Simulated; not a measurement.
# Lu (P6_3/mmc): electron–phonon coupling and resistivity, part 2 of 3

The plan: relax Lu (P6_3/mmc), check its phonons, and, if the lattice is stable, compute its Eliashberg function and ρ(T).

DFT PBE, scalar-relativistic, plane waves, PAW.

So far. Step 3 (Relaxation): The largest force is now zero by symmetry and the largest stress component 0.0085 GPa. Step 4 (Relaxing tightly for phonons): The largest force is now zero by symmetry and the largest stress component 0.0070 GPa, small enough for phonons. The relaxed cell has a = 3.505, c = 5.463 Å (conventional setting).

## (5) Phonons by linear response: q 2×2×1, k 6×6×3

Before any scattering is computed, the phonons show whether the structure is a minimum.

input.yaml

```yaml
crystal:
  lattice:
    - [3.50476177, 0.0, 0.0]
    - [-1.752380885, 3.035212727, 0.0]
    - [0.0, 0.0, 5.4630269942]
  atoms:
    - { symbol: Lu, position: [0.3333333333, 0.6666666667, 0.25] }
    - { symbol: Lu, position: [0.6666666667, 0.3333333333, 0.75] }
kpoints:
  mp_grid: { grid: [6, 6, 3] }
hamiltonian:
  xc: pbe
scf:
  occupations: { method: methfessel_paxton, width: 0.2 }
output:
  eigenvalues: true
phonons:
  method: dfpt
  qmesh: [2, 2, 1]
  temperatures: { t_max: 1000, t_step: 50 }
  qpath:
    path:
      - [[0.0, 0.0, 0.0], [0.5, 0.0, 0.0], [0.33333333, 0.33333333, 0.0], [0.0, 0.0, 0.0], [0.0, 0.0, 0.5], [0.5, 0.0, 0.5], [0.33333333, 0.33333333, 0.5], [0.0, 0.0, 0.5]]
      - [[0.5, 0.0, 0.5], [0.5, 0.0, 0.0]]
      - [[0.33333333, 0.33333333, 0.5], [0.33333333, 0.33333333, 0.0]]
    npoints: 10
```

The run is started by

```
$ dft run input.yaml --threads 4 --pin off --max-ram 10240MiB --backend cpu --events-out ev --progress --plain --runs-dir out
```

Numbers of over 12 decimals in the logs are rounded to 6 here.

Output:

```text
[...]
Crystal: 2 atoms, lattice volume = 58.114 Å³
Basis set: ecut = 420 eV, 1105 PW (Γ), exchange–correlation on 48×48×80 points (8 copies of the dense FFT grid, shifted against one another)
Bands: 31, of which v1, the nominal top of the filled ones, is band 25 counted from 1 (24 counted from 0)
Symmetry: 24 space group operations
k-points: 14 of 108
[...]
SCF iter   1: F=—  HF=-29464.853050 eV  |F-HF|=—  |Δ(HF+E_count)|=         —  Δρ=1.89e-3  dr2=9.83e-4  ethr=1.77e-3  ⟨swp⟩=5.2  Hψ=1774  notcnv=0
[...]
SCF iter  10: F=-29464.844720 eV  HF=-29464.844720 eV  |F-HF|=1.09e-11  |Δ(HF+E_count)|=  3.64e-12  S|Δr|=    0.00e0  Δρ=1.17e-7  dr2=6.19e-12  ethr=1.00e-12  ⟨swp⟩=12.6  Hψ=3269  notcnv=0
SCF 1 converged in 10 iterations: F = -29464.844720 eV  dr2 = 6.19e-12
[...]
NSCF: frozen V_eff on 14 k-points
WARN: eigensolver did not converge in 3 slots of this pass, the one above among them; of largest residual over every band (k=7): 1 band(s) unlocked (lowest unlocked band 30, counted from 0; max residual 2.12e-1 eV among the unlocked bands, 2.12e-1 eV over every band); of lowest unlocked band (k=3): band 30
[...]
DFPT response loops at q = (0, 0, 0) (fractional): preconditioner auto → Kerker (q_TF=auto, 2.661 Å⁻¹) (partly filled bands, converged f_vac=0.000); β = 1.00, the filter's whole step (`scf.mixing.beta` (0.50) is not read by the response loops under this deck's `scf.mixing.preconditioner`; to damp them name `kerker` or `kerker_dos`, under which they read `scf.mixing.beta`, and type it under 1.00, their step now; both keys bind the ground state too); Broyden in place of MSR1
[...]
SCF converged after 10 iterations
Stability not checked: this state was not tested for a lower state beside it, because cold or Methfessel-Paxton smearing, or corrected tetrahedra, fill the levels in a way that the test cannot read (fill_not_monotonic; see scf.lower_state_search)
Free energy (F): -29464.844720 eV
[...]
Internal energy: -29464.844826 eV  (E = F + TS)
E sigma→0 (E₀):  -29464.844746 eV
Entropy (-TS):   0.000106 eV (0.053 meV/atom)
Fermi energy:    13.732248 eV
[...]
--- Band table (eV; the first three rows and the last of 14) ---
  k-point 0: bands = [... 21 lower, 8.9225, 8.9268, 11.3685, 14.4352, 15.9470, 15.9470, 16.3940, 16.6940, ... 2 higher]
  k-point 1: bands = [... 21 lower, 8.9235, 8.9257, 10.3655, 14.5181, 15.6241, 15.7422, 15.7422, 16.1407, ... 2 higher]
  k-point 2: bands = [... 21 lower, 8.9070, 8.9169, 11.9990, 13.9974, 14.8718, 15.9737, 16.4817, 16.5744, ... 2 higher]
  k-point 13: bands = [... 21 lower, 8.9039, 13.0206, 13.0206, 13.2310, 13.2518, 14.3696, 14.3696, 16.6755, ... 2 higher]
--- Phonons (Γ-DFPT): 2 representative perturbations + reference (Σ response iterations 6) ---
  ASR residual: 5.926e-5 → 0.000e0 eV/Å²; symmetrization residual: 3.095e-11 eV/Å²
  ASR residual per site (eV/Å²): 5.93e-5 5.93e-5
  Γ frequencies (cm⁻¹): 0.00 0.00 0.00 62.94 62.94 116.78
--- Phonons (arbitrary-q DFPT): 2 irreducible q on the 2×2×1 mesh ---
  q = [0.0000, 0.0000, 0.0000] (star 1, of the zone-centre solve; hermiticity 7.97e-14, symmetrization 7.05e-12): -0.00 -0.00 0.00 62.94 62.94 116.78
  q = [0.0000, -0.5000, 0.0000] (star 3, 3 solved perturbations on 26 of 108 k-point pairs; hermiticity 1.87e-4, symmetrization 4.78e-4): 55.97 73.89 88.00 101.73 106.77 107.00
  sum rule: each row above includes the acoustic sum rule's correction from the zone centre's row sums; it moved no ω² by more than (0.30 cm⁻¹)²
  mesh force constants: q→R imaginary residual 1.20e-17; ASR residual 5.926e-5 → 0.000e0 eV/Å²; symmetrization residual 5.329e-15 eV/Å²
  interpolated dispersion: 93 rows × 6 modes
  density of states and harmonic sums: on the 20×20×11 q-mesh, interpolated from the force constants of a 2×2×1 supercell (no non-analytic term)
  largest difference from the sums on the solved wave vectors: F 1.74e-1 eV, S 2.39e-4 and C_V 6.46e-5 eV/K
  zero-point energy: 0.030494 eV/cell   skipped modes (ω ≤ 0): 3   left out of the sums: 1.14e-4 of the cell's modes: C_V's classical limit lies that fraction below 3 k_B per atom; for a crystal, a wire or a layer, F and S can be off by more, and a phonons.interpolated_qmesh denser along its periods is the remedy for the sampling
```

Elapsed: 5.6 s, on 4 threads of Intel Xeon Platinum 8559C (Emerald Rapids), shared host; peak memory 0.59 GiB; 19 s of CPU time.

Numbers from this step:

```
zero point energy                                                              : 0.03049 eV/cell
share of imaginary modes in the plain interpolation between solved wavevectors : 0
highest frequency, solved or plainly interpolated                              : 116.8 cm⁻¹
Debye temperature (second moment)                                              : 156 K
```

Solved on the 2×2×1 mesh alone; all other wavevectors are interpolated, and an axis with one point has no dispersion of its own. The phonon branches at the labelled points (cm⁻¹):

```csv
point,branch 1,branch 2,branch 3,branch 4,branch 5,branch 6
Γ,0,0,0,63,63,117
M,56,74,88,102,107,107
K,87,93,93,94,94,101
Γ,0,0,0,63,63,117
A,44,44,44,44,83,83
L,82,82,92,92,98,98
H,93,93,94,94,94,94
A,44,44,44,44,83,83
jump to L,82,82,92,92,98,98
M,56,74,88,102,107,107
jump to H,93,93,94,94,94,94
K,87,93,93,94,94,101
```

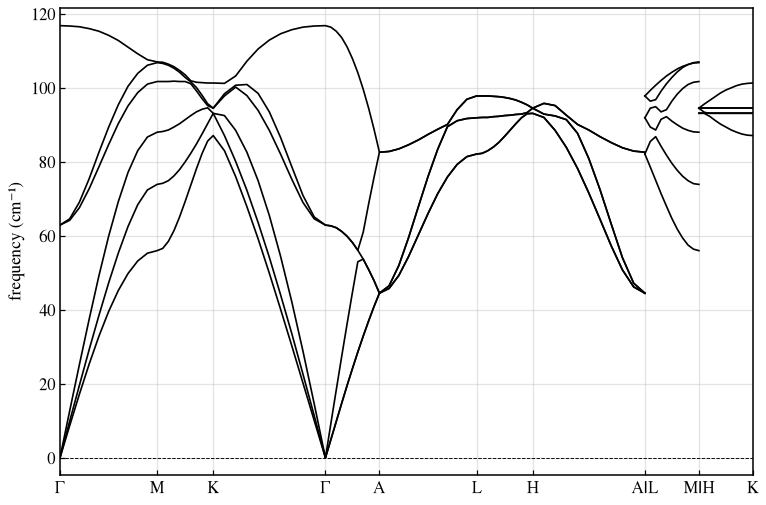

Phonon branches along the path.

Lowest modes at the softest wavevector of the mesh. Modes at q = (0.500, 0.500, 0.000):

```csv
mode,frequency (cm⁻¹)
1,56.0
2,73.9
3,88.0
4,101.7
5,106.8
6,107.0
```

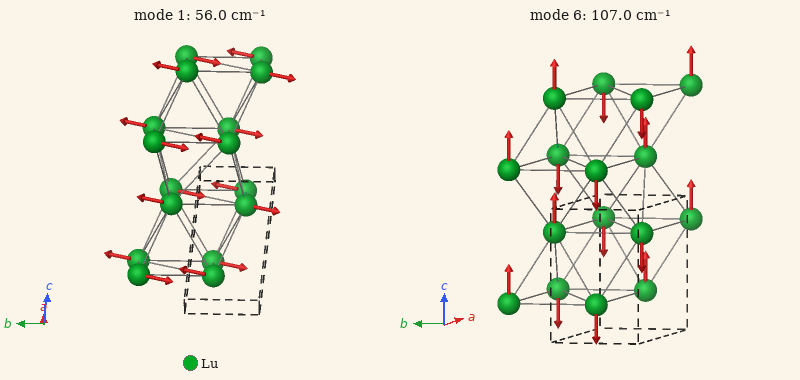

Displacement patterns of modes 1 and 6 at q = (0.500, 0.500, 0.000); arrows are exaggerated. 2×2×2 cells are drawn.

Among the solved wavevectors the lowest mode, translations apart, is 56 cm⁻¹, so these are real on this k mesh.

## (6) Electron–phonon run: q 2×2×1, k 6×6×3, scattering 8×8×8

The cheapest meshes give a first estimate and the cost of a run.

Edit input.yaml of step 5 so:

```diff
@@ -26 +26,6 @@
     npoints: 10
+  electrical_resistivity:
+    mesh: [8, 8, 8]
+    temperatures: [20.0, 50.0, 80.0, 100.0, 150.0, 200.0, 273.0, 300.0, 400.0, 500.0, 600.0, 800.0]
+  superconductivity: { mesh: [8, 8, 8], eliashberg_equations: false }
+  electron_occupations: "off"
```

Output:

```text
[...]
Crystal: 2 atoms, lattice volume = 58.114 Å³
Basis set: ecut = 420 eV, 1105 PW (Γ), exchange–correlation on 48×48×80 points (8 copies of the dense FFT grid, shifted against one another)
Bands: 31, of which v1, the nominal top of the filled ones, is band 25 counted from 1 (24 counted from 0)
Symmetry: 24 space group operations
k-points: 14 of 108
[...]
SCF iter   1: F=—  HF=-29464.853050 eV  |F-HF|=—  |Δ(HF+E_count)|=         —  Δρ=1.89e-3  dr2=9.83e-4  ethr=1.77e-3  ⟨swp⟩=5.2  Hψ=1774  notcnv=0
[...]
SCF iter  10: F=-29464.844720 eV  HF=-29464.844720 eV  |F-HF|=1.09e-11  |Δ(HF+E_count)|=  3.64e-12  S|Δr|=    0.00e0  Δρ=1.17e-7  dr2=6.19e-12  ethr=1.00e-12  ⟨swp⟩=12.6  Hψ=3269  notcnv=0
SCF 1 converged in 10 iterations: F = -29464.844720 eV  dr2 = 6.19e-12
[...]
SCF iter   1: F=—  HF=-29464.853050 eV  |F-HF|=—  |Δ(HF+E_count)|=         —  Δρ=1.89e-3  dr2=9.83e-4  ethr=1.77e-3  ⟨swp⟩=5.2  Hψ=1774  notcnv=0
[...]
SCF iter  10: F=-29464.844720 eV  HF=-29464.844720 eV  |F-HF|=7.28e-12  |Δ(HF+E_count)|=  3.64e-12  S|Δr|=    0.00e0  Δρ=1.17e-7  dr2=6.18e-12  ethr=1.00e-12  ⟨swp⟩=4.6  Hψ=1606  notcnv=0
SCF 2 converged in 10 iterations: F = -29464.844720 eV  dr2 = 6.18e-12
[...]
SCF converged after 10 iterations
[...]
Free energy (F): -29464.844720 eV
[...]
Internal energy: -29464.844826 eV  (E = F + TS)
E sigma→0 (E₀):  -29464.844746 eV
Entropy (-TS):   0.000106 eV (0.053 meV/atom)
Fermi energy:    13.732248 eV
[...]
--- Band table (eV; the first three rows and the last of 14) ---
  k-point 0: bands = [... 21 lower, 8.9225, 8.9268, 11.3685, 14.4352, 15.9470, 15.9470, 16.3940, 16.6940, ... 2 higher]
  k-point 1: bands = [... 21 lower, 8.9235, 8.9257, 10.3655, 14.5181, 15.6241, 15.7422, 15.7422, 16.1407, ... 2 higher]
  k-point 2: bands = [... 21 lower, 8.9070, 8.9169, 11.9990, 13.9974, 14.8718, 15.9737, 16.4817, 16.5744, ... 2 higher]
  k-point 13: bands = [... 21 lower, 8.9039, 13.0206, 13.0206, 13.2310, 13.2518, 14.3696, 14.3696, 16.6755, ... 2 higher]
[...]
ASR residual: 6.088e-5 → 0.000e0 eV/Å²; symmetrization residual: 3.095e-11 eV/Å²
  ASR residual per site (eV/Å²): 6.09e-5 6.09e-5
  Γ frequencies (cm⁻¹): 0.00 0.00 0.00 62.94 62.94 116.78
--- Phonons (arbitrary-q DFPT): 2 irreducible q on the 2×2×1 mesh ---
[...]
interpolated dispersion: 93 rows × 6 modes
[...]
--- Electrical resistivity: potentials and phonons of a 2×2×1 supercell ---
  scattering by harmonic phonons alone, with no dipole-dipole term; scattering by other electrons, impurities, surfaces and spin disorder is left out, and so is spin–orbit coupling
  the resistivity is that of a variational response, whose dependence on the energy is improved iteratively
  at the Fermi level of each mesh (of a tensor a third of its trace):
           mesh   spin    states/(eV spin)  plasma energy (eV)         λ      λ_tr    ħω_log (meV)
          8×8×8                     1.7443              4.1853    0.5393    0.5866           9.557
          4×4×4                     1.8319              3.7660    0.5614    0.6561           9.666
  resistivity on the deck's mesh, µΩ·cm:
     T (K)       trace/3  mesh converged            xx            yy            zz    lowest order   relaxation time
     20.00     2.1257e-1              no     2.4832e-1     2.4832e-1     1.4107e-1       3.5653e-1         2.5754e-1
     50.00      4.0428e0              no      4.7180e0      4.7180e0      2.6926e0        4.6071e0          3.9975e0
     80.00      9.1398e0              no      1.0659e1      1.0659e1      6.1009e0        9.6598e0          8.7487e0
    100.00      1.2349e1              no      1.4401e1      1.4401e1      8.2450e0        1.2906e1          1.1757e1
    150.00      1.9966e1              no      2.3280e1      2.3280e1      1.3338e1        2.0744e1          1.8931e1
    200.00      2.7374e1              no      3.1914e1      3.1914e1      1.8295e1        2.8445e1          2.5925e1
    273.00      3.8184e1              no      4.4511e1      4.4511e1      2.5529e1        3.9763e1          3.6138e1
    300.00      4.2215e1              no      4.9211e1      4.9211e1      2.8224e1        4.4006e1          3.9947e1
    400.00      5.7363e1              no      6.6871e1      6.6871e1      3.8347e1        6.0041e1          5.4252e1
    500.00      7.2835e1              no      8.4906e1      8.4906e1      4.8692e1        7.6542e1          6.8836e1
    600.00      8.8568e1              no      1.0323e2      1.0323e2      5.9239e1        9.3422e1          8.3640e1
    800.00      1.2060e2              no      1.4046e2      1.4046e2      8.0873e1        1.2804e2          1.1364e2
  mean free path at 20 K (of a tensor a third of its trace): 596 nm by what each carries, 500 by the Fermi surface alone
  Hall coefficient in a weak field at 20 K (a third of the trace): 2.061e-12 m³/C (how far it moves between the two finest meshes is not known); by each state's relaxation time: -1.734e-11 m³/C; by a constant relaxation time: -3.486e-11 m³/C
[...]
the resistivity times a path that all electrons share, by the Fermi surface of the deck's mesh alone (a third of the trace): 1.081e-15 Ω·m²
  not converged in the mesh (λ; λ_tr; the resistivity at 20 K by 23.32 %; the resistivity at 50 K by 43.92 %; the resistivity at 80 K by 46.77 %; the resistivity at 100 K by 47.25 %; the resistivity at 150 K by 47.38 %; the resistivity at 200 K by 47.02 %; the resistivity at 273 K by 46.09 %; the resistivity at 300 K by 45.63 %; the resistivity at 400 K by 43.42 %; the resistivity at 500 K by 40.58 %; the resistivity [...]
  vibrations of 4 cells: unjudged by the run; compare a larger repeat
  the changes of the potential over all sites missed a rigid shift's by 0.00 % (the site terms' by 0.05 %)
  between the force constants' wavevectors the phonons are obtained by Fourier interpolation alone: phonons.electron_occupations is off
--- Superconductivity: potentials and phonons of a 2×2×1 supercell ---
  pairing by harmonic phonons, in the closed forms alone; spin fluctuations are left out, and so is spin–orbit coupling
           mesh         λ    ħω_log (meV)  μ* declared at (meV)
          8×8×8    0.5393           9.557               10.206
          4×4×4    0.5614           9.666               10.239
  λ by the species' shares of the modes' patterns: Lu 0.5393
  transition temperature on the deck's mesh (K), isotropic and anisotropic, restricted to the Fermi surface (FSR) and over the full bandwidth (FBW), and the last with the density of states resolved in a narrower window:
        μ*   McMillan   Allen–Dynes      iso. FSR      iso. FBW    aniso. FSR    aniso. FBW  narrow window
      0.08      2.283         2.339             -             -             -             -              -
      0.10      1.789         1.830             -             -             -             -              -
      0.12      1.356         1.384             -             -             -             -              -
      0.13      1.162         1.185             -             -             -             -              -
      0.14      0.985         1.004             -             -             -             -              -
      0.16      0.679         0.691             -             -             -             -              -
      0.20      0.259         0.263             -             -             -             -              -
  not judged without the Eliashberg equations: between neighbouring meshes, the two finest first, λ moves by 4.09 %
  vibrations of 4 cells: unjudged by the run; compare a larger repeat
[...]
```

Wall time 30 s (4 threads); peak memory 0.84 GiB; 1.8 min of CPU time.

Numbers from this step:

| Property | Result |
| --- | --- |
| resistivity at 300 K | 42.22 μΩ cm, mean of the axes |
| coupling constant λ | 0.5393 |
| density of states at the Fermi level | 1.744 states/eV a spin and cell |
| log mean phonon energy ħω_log | 9.557 meV |
| transport coupling constant λ_tr | 0.5728, 0.5728, 0.6144 (xx, yy, zz) |
| Drude plasma energy | 3.687, 3.687, 5.036 eV (xx, yy, zz) |
| resistivity times mean free path | 13.08, 13.08, 6.287 × 10⁻¹⁶ Ω m² (xx, yy, zz) |
| second-moment phonon energy ħω₂ | 10.21 meV |
| coupling λ by branch | 0.0928, 0.101, 0.0866, 0.0892, 0.0932, 0.077 (branches by rank of frequency) |

The Eliashberg function α²F has structure finer than the step of the table below, so its rows give means over 1 meV, whole bins alone (the curve runs from 0.057 to 14.4 meV). Peaks (meV: height): α²F 11.5: 0.678, 12.0: 0.810; α²F tr 11.5: 0.824, 12.0: 1.07.

Table of Eliashberg function α²F by phonon energy; means over each step:

```csv
phonon energy (meV),α²F,α²F tr
1,1.0e-4,4.1e-5
2,0.00145,6.2e-4
3,0.00690,0.00370
4,0.0180,0.0114
5,0.0342,0.0249
6,0.0606,0.0481
7,0.114,0.102
8,0.202,0.191
9,0.303,0.304
10,0.420,0.471
11,0.551,0.655
12,0.637,0.800
13,0.277,0.346
```

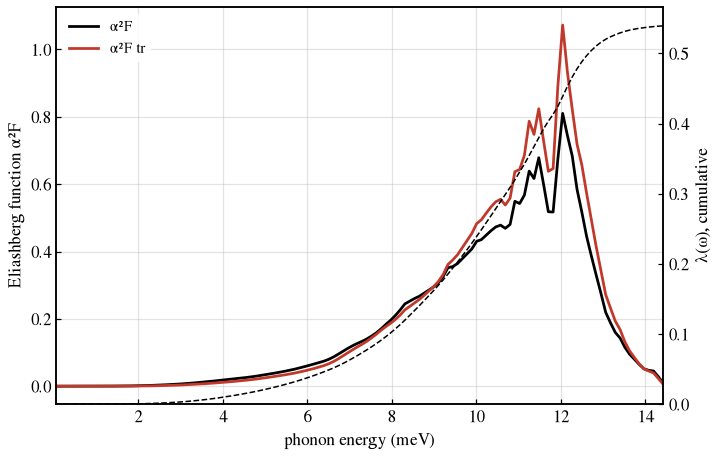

Eliashberg function α²F, plotted against phonon energy. The dashed line is the running λ.

Some states were left unconverged by the eigensolver. By its own test the run is not converged in the mesh. λ = 0.539 and 42.2 μΩ cm at 300 K. The run's own test puts 46 % between its two finest meshes on the component of the resistivity at 300 K that moves most, so it is not converged.

## (7) Coupling and resistivity: q 3×3×1, k 9×9×4, scattering 12×12×8

The next rung changes the q mesh, which sets the reach of the force constants and couplings; the k mesh of the density and its response; the scattering mesh, which samples the Fermi surface.

input.yaml, the sections that differ from step 6:

```yaml
kpoints:
  mp_grid: { grid: [9, 9, 4] }
phonons:
  method: dfpt
  qmesh: [3, 3, 1]
  temperatures: { t_max: 1000, t_step: 50 }
  qpath:
    path:
      - [[0.0, 0.0, 0.0], [0.5, 0.0, 0.0], [0.33333333, 0.33333333, 0.0], [0.0, 0.0, 0.0], [0.0, 0.0, 0.5], [0.5, 0.0, 0.5], [0.33333333, 0.33333333, 0.5], [0.0, 0.0, 0.5]]
      - [[0.5, 0.0, 0.5], [0.5, 0.0, 0.0]]
      - [[0.33333333, 0.33333333, 0.5], [0.33333333, 0.33333333, 0.0]]
    npoints: 10
  electrical_resistivity:
    mesh: [12, 12, 8]
    temperatures: [20.0, 50.0, 80.0, 100.0, 150.0, 200.0, 273.0, 300.0, 400.0, 500.0, 600.0, 800.0]
  superconductivity: { mesh: [12, 12, 8] }
# crystal, hamiltonian, scf, output: as in step 6
```

Output:

```text
[...]
Crystal: 2 atoms, lattice volume = 58.114 Å³
Basis set: ecut = 420 eV, 1105 PW (Γ), exchange–correlation on 48×48×80 points (8 copies of the dense FFT grid, shifted against one another)
Bands: 31, of which v1, the nominal top of the filled ones, is band 25 counted from 1 (24 counted from 0)
Symmetry: 24 space group operations
k-points: 36 of 324
[...]
gaps at the Fermi level over the full bandwidth under μ* = 0.1, 0.262 K: 0.100 to 0.206 meV
[...]
not converged in the mesh (λ, the transition temperature): between neighbouring meshes, the two finest first, λ moves by 5.37 % and the anisotropic transition temperature over the full bandwidth at μ* = 0.13 by 24.70 %; converged means that the two finest part by at most 2.00 % and 5.00 %
  vibrations of 9 cells: unjudged by the run; compare a larger repeat
[...]
[key lines of the parts left out:]
SCF converged after 10 iterations
Free energy (F): -29464.863377 eV
Fermi energy:    13.759352 eV
```

The job ended after 68 s (4 threads; peak memory 1 GiB; 4.1 min of CPU time).

This step gave:

```
zero point energy                                 : 0.03244 eV/cell
highest frequency, solved or plainly interpolated : 122.8 cm⁻¹
Debye temperature (second moment)                 : 166 K
resistivity at 300 K                              : 39.59 μΩ cm, mean of the axes
coupling constant λ                               : 0.4579
density of states at the Fermi level              : 1.666 states/eV a spin and cell
log mean phonon energy ħω_log                     : 10.3 meV
transport coupling constant λ_tr                  : 0.4877, 0.4877, 0.5266 (xx, yy, zz)
Drude plasma energy                               : 3.407, 3.407, 5.169 eV (xx, yy, zz)
resistivity times mean free path                  : 14.73, 14.73, 6.146 × 10⁻¹⁶ Ω m² (xx, yy, zz)
second-moment phonon energy ħω₂                   : 10.88 meV
coupling λ by branch                              : 0.0797, 0.0897, 0.0693, 0.0798, 0.076, 0.0633 (branches by rank of frequency)
```

The Eliashberg function α²F has structure finer than the step of the table below, so its rows give means over 1 meV, whole bins alone (the curve runs from 0.059 to 15.2 meV). Peaks (meV: height): α²F 11.6: 0.688, 13.1: 0.710; α²F tr 11.6: 0.825, 13.1: 0.959.

The Eliashberg function α²F by phonon energy; means over each step:

```csv
phonon energy (meV),α²F,α²F tr
1,5.1e-5,7.2e-6
2,9.4e-4,2.5e-4
3,0.00400,0.00141
4,0.00989,0.00481
5,0.0183,0.0108
6,0.0339,0.0227
7,0.0616,0.0475
8,0.117,0.107
9,0.227,0.231
10,0.352,0.388
11,0.419,0.490
12,0.469,0.542
13,0.552,0.717
14,0.144,0.164
```

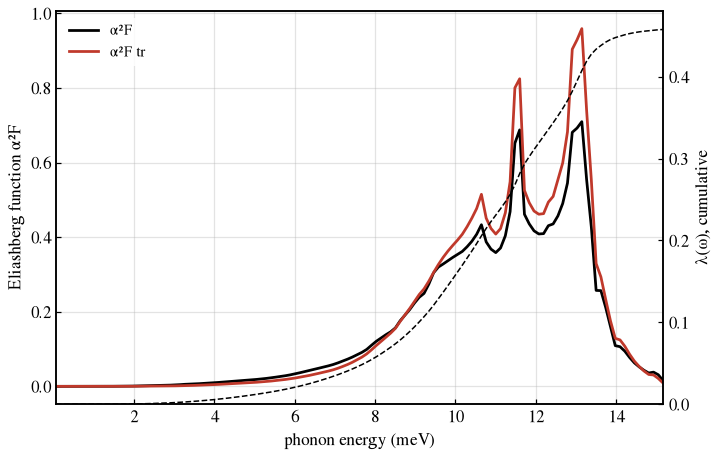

Eliashberg function α²F, plotted against phonon energy. The dashed line is the running λ.

By its own test the run is not converged in the mesh. λ = 0.458 and 39.6 μΩ cm at 300 K, against 0.539 and 42.2 in the run with q 2×2×1, k 6×6×3, scattering 8×8×8 (-15.1 % and -6.2 %). N(E_F) moves by -4.5 % and the coupling-weighted phonon energy by +6.6 %; λ goes as N/ω², which would give -16.0 % if the matrix elements stayed. The run's own test puts 42 % between its two finest meshes on the component of the resistivity at 300 K that moves most, more than that change.

[end of part 2 of 3]

[Logs are printed without paths, hosts, clocks, repeated set-up lines and the standing remarks that a program may print on its own settings, such as how far it seeks lower states.]

[Hosts, paths, dates, database ids (printed as entryN), source tags and the programs' standing remarks are cut or masked in the printed files.]
